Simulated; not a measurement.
Input

```
crystal:
  lattice:
    - [2.935998531, 0.0, 0.0]
    - [-1.4679992655, 2.5426493133, 0.0]
    - [0.0, 0.0, 2.8847543877]
  atoms:
    - { symbol: Ta, position: [0.3333333333, 0.6666666667, 0.5] }
    - { symbol: "N", position: [0.0, 0.0, 0.0] }
kpoints:
  mp_grid: { grid: [9, 9, 6] }
hamiltonian:
  xc: pbe0
scf:
  occupations: { method: fermi_dirac, width: 0.02 }
  n_extra_bands: 4
output:
  forces: true
  stress: true
  eigenvalues: true
  write_density: true
  write_potential: true
  elf: true
  volumetric_format: npy
```

Launched as:

```sh
dft run input.yaml --threads 1 --pin off --max-ram 2304MiB --backend cpu --events-out ev --progress --plain --runs-dir out
```

Below, planes, directions and counts refer to the conventional cell (a = 2.94 Å, b = 2.94 Å, c = 2.88 Å, α = 90.00°, β = 90.00°, γ = 120.00°).

Space group P-6m2; started from the measured structure prototype, which need not be the ambient phase; computed pressure about −3 GPa in this cell.

The calculation used an electronic-structure code, DFT, PBE0, plane waves, PAW.

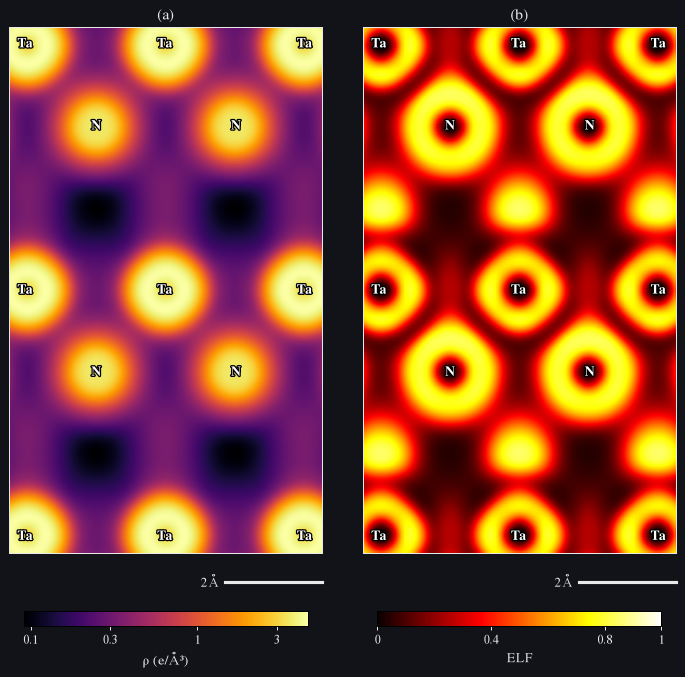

TaN. (a) valence pseudo-density; (b) electron localisation function on the (110) plane of the conventional cell.

The density is the valence pseudo-density of a PAW calculation; it isn't the true density close to the nuclei.

> Read the bonding off the picture.

The section cuts through Ta and N sites. Ta–N (2.23 Å): ρ at the midpoint is about 0.54 e/Å³; the ELF peaks at about 0.80 in the valence shell of N, 0.7 Å from its nucleus, and is about 0.20 at the midpoint: no localised pair shows between them. Ta–Ta (2.88 Å): the density is about 0.29 e/Å³ at the midpoint; the ELF is about 0.25 at the midpoint (no localised pair shows between them). Between the atoms the lowest density in this plane is 0.09 e/Å³. The ELF has a maximum of about 0.85 in the space between the atoms, on no atom or two-centre bond. The features right at Ta lie inside the PAW spheres, where the map follows smoothed inner orbitals and isn't to be read closely.

Timing: the PBE0 single point behind this (2 atoms in its input) took 3.3 min on one thread of AMD EPYC 7571. The host was shared, and the program was a development build.
